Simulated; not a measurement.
# The crystal structure of PbS

PbS in the cubic space group Fm3̄m, with a = 5.935 Å. The picture shows the structure after relaxing cell and atoms with PBE with D3(BJ) dispersion.

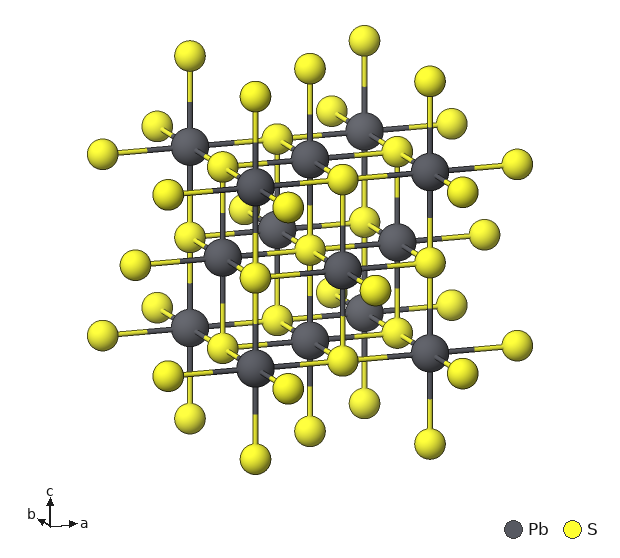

Atoms beyond the cell are drawn where they complete the neighbours of those inside.

**How many S atoms surround each Pb, and how are they arranged?** Six S, at the corners of a regular octahedron, 2.97 Å away.

**And seen from S: to which atoms is it bound?** To six Pb.

**Which formula do these two numbers give?** Each Pb has 6 bonds to S and each S has 6 to Pb, so there is 6/6 = 1 S for each Pb: PbS.

Cost of the run (cell relaxation, PBE+D3(BJ), PbS, 8 atoms, k-mesh 4×8×6, cutoff 420 eV): 46 s of wall time on 4 threads of Intel Xeon at 2.50GHz (Skylake/Cascade Lake), shared host.
